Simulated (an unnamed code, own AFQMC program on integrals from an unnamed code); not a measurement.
# AlHO (singlet): quantum Monte Carlo beside coupled cluster at scale of all distances = 1.497, cc-pVDZ

How near does AFQMC come to the top of the ladder for AlHO (singlet)?

Program: unnamed code, Gaussian basis, and an in-house AFQMC program on its integrals; all values are calculated. Level of theory: cc-pVDZ, frozen cores. These are calculated values, not measurements.

The runs, in order: PBE (unrestricted); r2SCAN (unrestricted); PBE0 (unrestricted); B3LYP (unrestricted); wB97M-V (unrestricted); B2PLYP (unrestricted); CCSD(T) on RHF; CCSDT(Q) on RHF; Phaseless AFQMC, CISD trial on RHF; Phaseless AFQMC, CISD trial on RHF; UHF; CCSD(T) on UHF; CCSDT(Q) on UHF; Phaseless AFQMC, CISD trial on UHF; Phaseless AFQMC, CISD trial on UHF.

5 further runs of the same task are left out: 5 that didn't finish.

**1. What is computed**

The geometry derives from a PBE0/def2-TZVP stationary point (not a proven minimum). All distances are scaled together.

3 atoms, charge 0, spin multiplicity 1.

Atoms are counted from 1 here; the program's logs count them from 0.

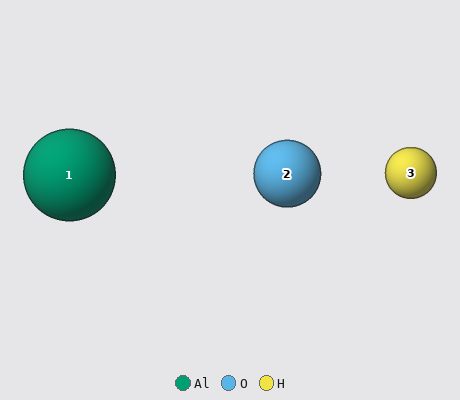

The structure; aluminium teal, oxygen blue, hydrogen yellow; atoms are numbered from 1 in the order of the file.

As a file:

```
Al    0.0000    0.0000    2.1452
O     0.0000    0.0000   -0.3615
H     0.0000    0.0000   -1.7837
```

**2. PBE (unrestricted)**

Contents of in.yaml:

```yaml
crystal:
  periodic: [false, false, false]
  atoms:
    - {symbol: Al, position_ang: [0.000000, 0.000000, 2.145189]}
    - {symbol: O, position_ang: [0.000000, 0.000000, -0.361493]}
    - {symbol: H, position_ang: [0.000000, 0.000000, -1.783696]}
basis:
  gaussian: {orbitals: cc-pVDZ}
magnetization: {spin_polarized: true, initial_magnetization: 0}
hamiltonian: {xc: {name: PBE}}
output: {orbitals: {seedname: orbitals}}
```

Launch:

```bash
dft run in.yaml --threads 1 --pin off --events-out ev --progress --plain --max-ram 1382MiB
```

The program printed:

```text
Functional definition: PBE
  name "PBE"
  cite "Perdew, Burke & Ernzerhof, Phys. Rev. Lett. 77, 3865 (1996) doi:10.1103/PhysRevLett.77.3865"
  parent pbe
  parameter kappa = 0.804
  parameter beta = 0.06672455060314922
  exchange = pbe_x(kappa = kappa, mu = beta*pi^2/3)
  correlation = pbe_c(beta = beta)
446 factors; their error is unknown
mean field evaluation 1: about -8640.3539 eV, gradient 4.7e1 eV
mean field evaluation 2: about -8418.2935 eV, gradient 1.4e2 eV
mean field evaluation 4: about -8544.9275 eV, gradient 1.1e2 eV
mean field evaluation 8: about -8647.2946 eV, gradient 1.5e1 eV
mean field evaluation 16: about -8650.6778 eV, gradient 2.4e-5 eV
mean field evaluation 32: about -8647.6500 eV, gradient 4.6e0 eV
mean field evaluation 64: about -8650.4637 eV, gradient 4.2e0 eV
mean field -8650.67780131 eV, -317.9065455580 hartree, gradient 2.4e-5 eV, S^2 0.000000; 6 other end points of the search recorded, 0 dependent functions left out
reference -8650.67783031 eV, -317.9065466238 hartree; 11, 11 occupied and 26, 26 virtual orbitals, 446 factors
Total energy: -8650.67783031 eV, -317.9065466238 hartree
```

Wall time 2.7 s (1 thread of Intel Xeon Platinum 8175M at 2.50GHz (Skylake/Cascade Lake), shared host).

From the report: ⟨S²⟩ of the determinant 0.000 (pure singlet: 0.00).

**3. r2SCAN (unrestricted)**

Edit in.yaml of step 2 so:

```diff
@@ -9,3 +9,2 @@
 magnetization: {spin_polarized: true, initial_magnetization: 0}
-hamiltonian: {xc: {name: PBE}}
-output: {orbitals: {seedname: orbitals}}
+hamiltonian: {xc: {name: r2SCAN}}
```

Same command.

The program printed:

```text
Functional definition: r2SCAN
  name "r2SCAN"
  cite "Furness, Kaplan, Ning, Perdew & Sun, J. Phys. Chem. Lett. 11, 8208 (2020) doi:10.1021/acs.jpclett.0c02405"
  cite "Furness, Kaplan, Ning, Perdew & Sun, J. Phys. Chem. Lett. 11, 9248 (2020) doi:10.1021/acs.jpclett.0c03077"
  parent r2scan
  parameter k0 = 0.174
  parameter k1 = 0.065
  parameter a1 = 4.9479
  exchange = r2scan_x(k0 = k0, k1 = k1, a1 = a1)
  correlation = r2scan_c
446 factors; their error is unknown
mean field evaluation 1: about -8644.8703 eV, gradient 4.5e1 eV
mean field evaluation 2: about -8446.9969 eV, gradient 1.3e2 eV
mean field evaluation 4: about -8578.2691 eV, gradient 1.1e2 eV
mean field evaluation 8: about -8651.4055 eV, gradient 1.3e1 eV
mean field evaluation 16: about -8654.2780 eV, gradient 3.9e-5 eV
mean field -8654.27800620 eV, -318.0388506476 hartree, gradient 9.1e-6 eV, S^2 0.000000; 2 other end points of the search recorded, 0 dependent functions left out
reference -8654.27801910 eV, -318.0388511214 hartree; 11, 11 occupied and 26, 26 virtual orbitals, 446 factors
Total energy: -8654.27801910 eV, -318.0388511214 hartree
```

It took 2.5 s on 1 thread of Intel Xeon Platinum 8175M at 2.50GHz (Skylake/Cascade Lake), shared host.

From the report: ⟨S²⟩ of the determinant 0.000 (pure singlet: 0.00).

**4. PBE0 (unrestricted)**

Edit in.yaml of step 3 so:

```diff
@@ -9,2 +9,3 @@
 magnetization: {spin_polarized: true, initial_magnetization: 0}
-hamiltonian: {xc: {name: r2SCAN}}
+hamiltonian: {xc: {name: PBE0}}
+output: {orbitals: {seedname: orbitals}}
```

Same command.

The program printed:

```text
Functional definition: PBE0
  name "PBE0"
  cite "Adamo & Barone, J. Chem. Phys. 110, 6158 (1999) doi:10.1063/1.478522"
  cite "Perdew, Burke & Ernzerhof, Phys. Rev. Lett. 77, 3865 (1996) doi:10.1103/PhysRevLett.77.3865"
  parent pbe
  parameter a = 0.25
  parameter kappa = 0.804
  parameter beta = 0.06672455060314922
  exchange = (1 - a)*pbe_x(kappa = kappa, mu = beta*pi^2/3) + a*exact_x
  correlation = pbe_c(beta = beta)
358 factors; integrals over basis functions are off by at most 1.1e-3 eV
mean field evaluation 1: about -8641.9546 eV, gradient 4.3e1 eV
mean field evaluation 2: about -8476.1259 eV, gradient 1.2e2 eV
mean field evaluation 4: about -8649.7348 eV, gradient 1.0e1 eV
mean field evaluation 8: about -8650.6587 eV, gradient 3.8e-1 eV
mean field evaluation 16: about -8650.6598 eV, gradient 5.2e-6 eV
mean field -8650.65981383 eV, -317.9058845306 hartree, gradient 5.4e-6 eV, S^2 0.000000; 2 other end points of the search recorded, 0 dependent functions left out
reference -8650.65983570 eV, -317.9058853340 hartree; 11, 11 occupied and 26, 26 virtual orbitals, 358 factors
Total energy: -8650.65983570 eV, -317.9058853340 hartree
```

It took 1.3 s on 1 thread of Intel Xeon Platinum 8175M at 2.50GHz (Skylake/Cascade Lake), shared host.

From the report: ⟨S²⟩ of the determinant 0.000 (pure singlet: 0.00).

**5. B3LYP (unrestricted)**

Edit in.yaml of step 4 so:

```diff
@@ -9,3 +9,2 @@
 magnetization: {spin_polarized: true, initial_magnetization: 0}
-hamiltonian: {xc: {name: PBE0}}
-output: {orbitals: {seedname: orbitals}}
+hamiltonian: {xc: {name: B3LYP}}
```

Same command.

The program printed, shortened:

```text
Functional definition: B3LYP
  name "B3LYP"
  cite "Stephens, Devlin, Chabalowski & Frisch, J. Phys. Chem. 98, 11623 (1994) doi:10.1021/j100096a001"
  cite "Becke, Phys. Rev. A 38, 3098 (1988) doi:10.1103/PhysRevA.38.3098"
  cite "Lee, Yang & Parr, Phys. Rev. B 37, 785 (1988) doi:10.1103/PhysRevB.37.785"
  cite "Vosko, Wilk & Nusair, Can. J. Phys. 58, 1200 (1980) doi:10.1139/p80-159"
[...]
358 factors; integrals over basis functions are off by at most 1.1e-3 eV
[...]
mean field -8656.84954268 eV, -318.1333528702 hartree, gradient 1.5e-5 eV, S^2 0.000000; 2 other end points of the search recorded, 0 dependent functions left out
reference -8656.84973035 eV, -318.1333597669 hartree; 11, 11 occupied and 26, 26 virtual orbitals, 358 factors
Total energy: -8656.84973035 eV, -318.1333597669 hartree
```

Run time: 1.7 s. Hardware: 1 thread of Intel Xeon Platinum 8175M at 2.50GHz (Skylake/Cascade Lake), shared host.

From the report: ⟨S²⟩ of the determinant 0.000 (pure singlet: 0.00).

**6. wB97M-V (unrestricted)**

Edit in.yaml of step 5 so:

```diff
@@ -9,2 +9,3 @@
 magnetization: {spin_polarized: true, initial_magnetization: 0}
-hamiltonian: {xc: {name: B3LYP}}
+hamiltonian: {xc: {name: wB97M-V}}
+output: {orbitals: {seedname: orbitals}}
```

The command is unchanged.

The program printed, shortened:

```text
Functional definition: wB97M-V
  name "wB97M-V"
  cite "Mardirossian & Head-Gordon, J. Chem. Phys. 144, 214110 (2016) doi:10.1063/1.4952647"
  cite "Becke, J. Chem. Phys. 107, 8554 (1997) doi:10.1063/1.475007"
  cite "Vydrov & Van Voorhis, J. Chem. Phys. 133, 244103 (2010) doi:10.1063/1.3521275"
  # Of w^i u^j: cxij and so on, Table III.
[...]
  gx(w, u) = 1 - cx + cx01*u + cx10*w
  gss(w, u) = css00 + css04*u^4 + css10*w + css20*w^2 + css43*w^4*u^3
  gos(w, u) = cos00 + cos10*w + (cos20 + cos21*u)*w^2 + (cos60 + cos61*u)*w^6
[...]
      + integral(e_c_pw_mod_opposite_spin*gos(b97_w_opposite, b97_u_opposite)) + vv10(b, c)
358 factors; integrals over basis functions are off by at most 1.1e-3 eV
111 factors; integrals over basis functions are off by at most 2.1e-5 eV
[...]
mean field -8655.12749065 eV, -318.0700686253 hartree, gradient 6.6e-5 eV, S^2 0.000000; 0 other end points of the search recorded, 0 dependent functions left out
reference -8655.12752627 eV, -318.0700699344 hartree; 11, 11 occupied and 26, 26 virtual orbitals, 358 factors
Total energy: -8655.12752627 eV, -318.0700699344 hartree
```

Run time: 3.7 s. Hardware: 1 thread of Intel Xeon Platinum 8175M at 2.50GHz (Skylake/Cascade Lake), shared host.

From the report: ⟨S²⟩ of the determinant 0.000 (pure singlet: 0.00).

**7. B2PLYP (unrestricted)**

Edit in.yaml of step 6 so:

```diff
@@ -9,3 +9,3 @@
 magnetization: {spin_polarized: true, initial_magnetization: 0}
-hamiltonian: {xc: {name: wB97M-V}}
-output: {orbitals: {seedname: orbitals}}
+hamiltonian: {xc: {name: B2PLYP}}
+correlation: {electrons: outside_noble_gas}
```

Launched as before.

The program printed, shortened:

```text
Functional definition: B2PLYP
  name "B2PLYP"
  cite "Grimme, J. Chem. Phys. 124, 034108 (2006) doi:10.1063/1.2148954"
  cite "Becke, Phys. Rev. A 38, 3098 (1988) doi:10.1103/PhysRevA.38.3098"
  cite "Lee, Yang & Parr, Phys. Rev. B 37, 785 (1988) doi:10.1103/PhysRevB.37.785"
[...]
358 factors; integrals over basis functions are off by at most 1.1e-3 eV
[...]
mean field -8648.68498793 eV, -317.8333110170 hartree, gradient 1.8e-6 eV, S^2 0.000000; 2 other end points of the search recorded, 0 dependent functions left out
6 core orbitals not correlated: weight in the atoms' cores, before any rotation towards them, 1.000 or more for the frozen orbitals, at most 0.000 for the correlated occupied ones
reference -8648.68510873 eV, -317.8333154563 hartree; 5, 5 occupied and 26, 26 virtual orbitals, 358 factors
second order -9.44558106 eV of doubles, -0.00000000 eV of singles
Total energy: -8651.23541561 eV, -317.9270375058 hartree
```

It took 2.1 s on 1 thread of Intel Xeon Platinum 8175M at 2.50GHz (Skylake/Cascade Lake), shared host.

From the report: ⟨S²⟩ of the determinant 0.000 (pure singlet: 0.00).

**8. CCSD(T) on RHF**

Edit in.yaml of step 7 so:

```diff
@@ -8,4 +8,3 @@
   gaussian: {orbitals: cc-pVDZ}
-magnetization: {spin_polarized: true, initial_magnetization: 0}
-hamiltonian: {xc: {name: B2PLYP}}
-correlation: {electrons: outside_noble_gas}
+magnetization: {spin_polarized: false}
+correlation: {method: ccsd_t, electrons: outside_noble_gas, hamiltonian_folder: ham}
```

The command is unchanged.

The program printed, shortened:

```text
Functional definition: HF
  name "HF"
  cite "Fock, Z. Phys. 61, 126 (1930) doi:10.1007/BF01340294"
  parent pbe
[...]
358 factors; integrals over basis functions are off by at most 1.1e-3 eV
[...]
mean field -8631.28020333 eV, -317.1936969804 hartree, gradient 1.7e-6 eV, S^2 0.000000; 0 other end points of the search recorded, 0 dependent functions left out; unrestricted orbitals would lower it
6 core orbitals not correlated: weight in the atoms' cores, before any rotation towards them, 1.000 or more for the frozen orbitals, at most 0.000 for the correlated occupied ones
reference -8631.28020333 eV, -317.1936969804 hartree; 5, 5 occupied and 26, 26 virtual orbitals, 358 factors
second order -6.92867660 eV of doubles, -0.00000000 eV of singles
cycle   1  -6.89339191 eV  change    3.5e-2 eV  update   1.7e-1
[...]
cycle  14  -7.50939003 eV  change    7.3e-6 eV  update   3.1e-6
perturbative correction -0.34968391 eV, -0.0128506467 hartree
Total energy: -8639.13927727 eV, -317.4825126206 hartree
```

Run time: 0.66 s. Hardware: 1 thread of Intel Xeon Platinum 8175M at 2.50GHz (Skylake/Cascade Lake), shared host.

From the report: correlation -7.8591 eV; T1 0.062; largest double amplitude 0.09.

This run also writes the integrals to the folder ham.

**9. CCSDT(Q) on RHF**

Edit in.yaml of step 8 so:

```diff
@@ -9,2 +9,2 @@
 magnetization: {spin_polarized: false}
-correlation: {method: ccsd_t, electrons: outside_noble_gas, hamiltonian_folder: ham}
+correlation: {method: ccsdt_q, electrons: outside_noble_gas}
```

Same command.

The program printed, shortened:

```text
Functional definition: HF
  name "HF"
  cite "Fock, Z. Phys. 61, 126 (1930) doi:10.1007/BF01340294"
  parent pbe
[...]
622 factors; integrals over basis functions are off by at most 2.4e-7 eV
[...]
mean field -8631.28024425 eV, -317.1936984844 hartree, gradient 1.7e-6 eV, S^2 0.000000; 0 other end points of the search recorded, 0 dependent functions left out; unrestricted orbitals would lower it
6 core orbitals not correlated: weight in the atoms' cores, before any rotation towards them, 1.000 or more for the frozen orbitals, at most 0.000 for the correlated occupied ones
reference -8631.28024425 eV, -317.1936984844 hartree; 5, 5 occupied and 26, 26 virtual orbitals, 622 factors
second order -6.92871835 eV of doubles, -0.00000000 eV of singles
cycle   1  -6.89341143 eV  change    3.5e-2 eV  update   1.8e-1
[...]
cycle  24  -7.88465895 eV  change    2.7e-7 eV  update   6.2e-7
perturbative correction -0.16264814 eV, -0.0059772090 hartree
Total energy: -8639.32755135 eV, -317.4894315654 hartree
```

Run time: 4.1 s. Hardware: 1 thread of Intel Xeon Platinum 8175M at 2.50GHz (Skylake/Cascade Lake), shared host.

From the report: correlation -8.0473 eV; T1 0.076; largest double amplitude 0.10.

**10. Phaseless AFQMC, CISD trial on RHF**

It reads the integrals that the CCSD(T) run on this determinant wrote.

Launch:

```bash
afqmc ham --method phaseless --trial cisd --walkers 60 --populations 1 --least-time 40 --time-step 0.005 --steps-per-block 50 --equilibration-blocks 40 --max-blocks 300 --target-error 0.00076 --factor-cut 1e-05 --seed 9728 --release-times 0.24,0.51,0.99,1.62,2.4 --release-step 0.03 --release-every 4 --taylor-order 6
```

The program printed:

```text
orbitals 31  electrons 5 5  factors 205 of 358
reference energy -317.19369698 Eh
CCSD correlation -0.27596490 Eh in 14 cycles, weight of the determinant in the CISD state 0.8038
energy of the start -317.469662 Eh
 block  time / (1/Eh)  mean weight  energy / Eh
     1     0.250  1.0018  -317.466725
     2     0.500  0.9999  -317.473737
     3     0.750  1.0018  -317.470410
     4     1.000  1.0007  -317.474606
     5     1.250  0.9999  -317.478854
     6     1.500  1.0004  -317.482853
     7     1.750  1.0020  -317.477838
     8     2.000  1.0002  -317.480447
     9     2.250  1.0003  -317.473589
    10     2.500  0.9989  -317.474494
    17     4.250  1.0003  -317.482572
    25     6.250  0.9994  -317.494792
    33     8.250  0.9980  -317.484684
    41    10.250  1.0017  -317.488760
    49    12.250  0.9993  -317.524825
    57    14.250  1.0005  -317.470735
    65    16.250  1.0016  -317.485847
    73    18.250  0.9974  -317.499930
    81    20.250  0.9988  -317.466711
    89    22.250  0.9998  -317.481023
    97    24.250  1.0017  -317.490318
   105    26.250  0.9993  -317.489196
   113    28.250  0.9989  -317.465144
   121    30.250  1.0016  -317.471247
   129    32.250  1.0008  -317.463899
   137    34.250  1.0004  -317.482441
   145    36.250  0.9993  -317.478250
   153    38.250  0.9999  -317.485567
   161    40.250  1.0008  -317.504241
   169    42.250  1.0000  -317.490827
   177    44.250  0.9978  -317.477305
   185    46.250  1.0009  -317.482513
   193    48.250  0.9995  -317.473096
   201    50.250  1.0029  -317.496599
   209    52.250  0.9998  -317.483008
   217    54.250  0.9999  -317.493437
   225    56.250  0.9998  -317.463068
   233    58.250  0.9971  -317.458375
   241    60.250  1.0024  -317.503658
   249    62.250  0.9953  -317.476493
   257    64.250  1.0015  -317.482171
   265    66.250  0.9992  -317.469368
   273    68.250  1.0009  -317.482945
   281    70.250  0.9997  -317.464276
   289    72.250  0.9968  -317.458072
   297    74.250  0.9968  -317.490021
   305    76.250  0.9992  -317.485177
   313    78.250  0.9990  -317.480254
   321    80.250  0.9995  -317.494864
   329    82.250  0.9967  -317.468335
   337    84.250  1.0005  -317.461260
blocks merged  error / Eh  count
     1  0.000803  300
     2  0.000981  150
     4  0.001206  75
     8  0.001482  37
    16  0.001299  18
    32  0.001325  9
released: time / (1/Eh)  energy / Eh  error  mean overlap
  0.24  -317.485236  0.001964  0.9945
  0.51  -317.485750  0.001736  0.9894
  0.99  -317.488039  0.002191  0.9921
  1.62  -317.486914  0.003771  0.9917
  2.40  -317.489267  0.004870  0.9864
energy -317.483331 +/- 0.001482 Eh
```

Hardware: 1 thread of Intel Xeon Platinum 8175M at 2.50GHz (Skylake/Cascade Lake), shared host.

Energy -8639.1616 ± 0.0403 eV. Caveats: constraint bias not in the error; error above the target.

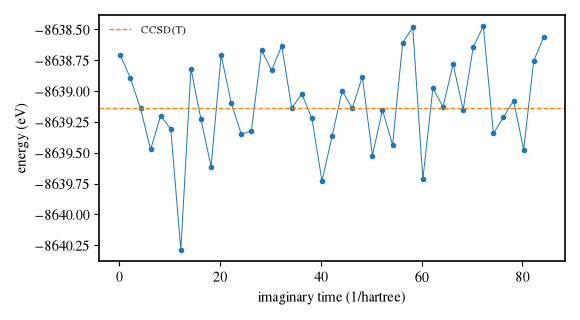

Block energies along the walk.

**11. Phaseless AFQMC, CISD trial on RHF (settings varied)**

It reads the integrals that the CCSD(T) run on this determinant wrote.

Launch:

```bash
afqmc ham --method phaseless --trial cisd --walkers 80 --populations 1 --least-time 40 --time-step 0.01 --steps-per-block 25 --equilibration-blocks 12 --max-blocks 240 --target-error 0.00152 --factor-cut 1e-05 --seed 3793 --release-times 0.5,1,2 --release-step 0.02 --release-every 4 --taylor-order 6
```

The program printed:

```text
orbitals 31  electrons 5 5  factors 205 of 358
reference energy -317.19369698 Eh
CCSD correlation -0.27596490 Eh in 14 cycles, weight of the determinant in the CISD state 0.8038
energy of the start -317.469662 Eh
 block  time / (1/Eh)  mean weight  energy / Eh
     1     0.250  0.9961  -317.466261
     2     0.500  1.0022  -317.468079
     3     0.750  1.0051  -317.473853
     4     1.000  1.0007  -317.474008
     5     1.250  1.0010  -317.482396
     6     1.500  1.0007  -317.484513
     7     1.750  1.0008  -317.483654
     8     2.000  1.0031  -317.487358
     9     2.250  0.9991  -317.488450
    10     2.500  0.9983  -317.478033
    13     3.250  0.9999  -317.486545
    19     4.750  0.9994  -317.466614
    25     6.250  1.0033  -317.498848
    31     7.750  0.9989  -317.485242
    37     9.250  1.0042  -317.473981
    43    10.750  1.0029  -317.497188
    49    12.250  1.0018  -317.466988
    55    13.750  1.0014  -317.500874
    61    15.250  1.0031  -317.523990
    67    16.750  0.9980  -317.507457
    73    18.250  0.9980  -317.486210
    79    19.750  0.9994  -317.479030
    85    21.250  0.9956  -317.475205
    91    22.750  1.0028  -317.491335
    97    24.250  0.9952  -317.469435
   103    25.750  1.0058  -317.516527
   109    27.250  1.0010  -317.499837
   115    28.750  0.9962  -317.482176
   121    30.250  1.0045  -317.482668
   127    31.750  0.9940  -317.492480
   133    33.250  0.9973  -317.472607
   139    34.750  1.0026  -317.474723
   145    36.250  0.9994  -317.485044
   151    37.750  1.0029  -317.498246
   157    39.250  1.0017  -317.479881
   163    40.750  1.0016  -317.471943
   169    42.250  1.0042  -317.474510
   175    43.750  0.9963  -317.509625
   181    45.250  0.9973  -317.488927
   187    46.750  1.0010  -317.476804
   193    48.250  1.0019  -317.491891
   199    49.750  1.0022  -317.490915
   205    51.250  0.9940  -317.470211
   211    52.750  1.0001  -317.474846
   217    54.250  1.0011  -317.487065
   223    55.750  0.9932  -317.464873
   229    57.250  0.9978  -317.498016
   235    58.750  0.9986  -317.479037
   241    60.250  0.9977  -317.511444
   247    61.750  1.0042  -317.496690
blocks merged  error / Eh  count
     1  0.000994  240
     2  0.001238  120
     4  0.001413  60
     8  0.001683  30
    16  0.001723  15
released: time / (1/Eh)  energy / Eh  error  mean overlap
  0.50  -317.486222  0.002063  0.9882
  1.00  -317.485854  0.003573  0.9722
  2.00  -317.481652  0.009487  0.9572
energy -317.486533 +/- 0.001683 Eh
```

Energy -8639.2487 ± 0.0458 eV. Caveats: constraint bias not in the error.

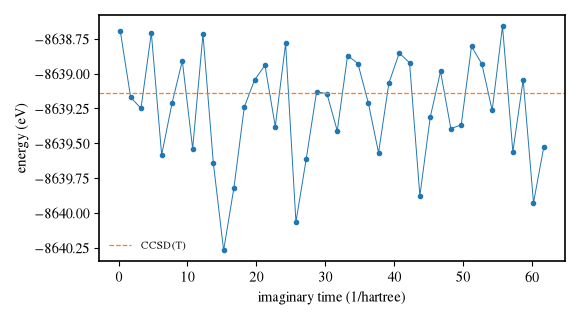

Block energies along the walk.

**12. UHF**

Edit in.yaml of step 9 so:

```diff
@@ -8,3 +8,4 @@
   gaussian: {orbitals: cc-pVDZ}
-magnetization: {spin_polarized: false}
-correlation: {method: ccsdt_q, electrons: outside_noble_gas}
+magnetization: {spin_polarized: true, initial_magnetization: 0}
+hamiltonian: {xc: hf}
+output: {orbitals: {seedname: orbitals}}
```

Launch:

```bash
dft run in.yaml --threads 1 --pin off --events-out ev --progress --plain --max-ram 1382MiB
```

The program printed, shortened:

```text
Functional definition: HF
  name "HF"
  cite "Fock, Z. Phys. 61, 126 (1930) doi:10.1007/BF01340294"
  parent pbe
[...]
358 factors; integrals over basis functions are off by at most 1.1e-3 eV
[...]
mean field -8631.35538014 eV, -317.1964596774 hartree, gradient 1.4e-5 eV, S^2 0.256888; 7 other end points of the search recorded, 0 dependent functions left out
reference -8631.35538014 eV, -317.1964596774 hartree; 11, 11 occupied and 26, 26 virtual orbitals, 358 factors
Total energy: -8631.35538014 eV, -317.1964596774 hartree
```

It took 2.2 s on 1 thread of Intel Xeon Platinum 8175M at 2.50GHz (Skylake/Cascade Lake), shared host.

From the report: ⟨S²⟩ of the determinant 0.257 (pure singlet: 0.00).

[end of part 1 of 2]
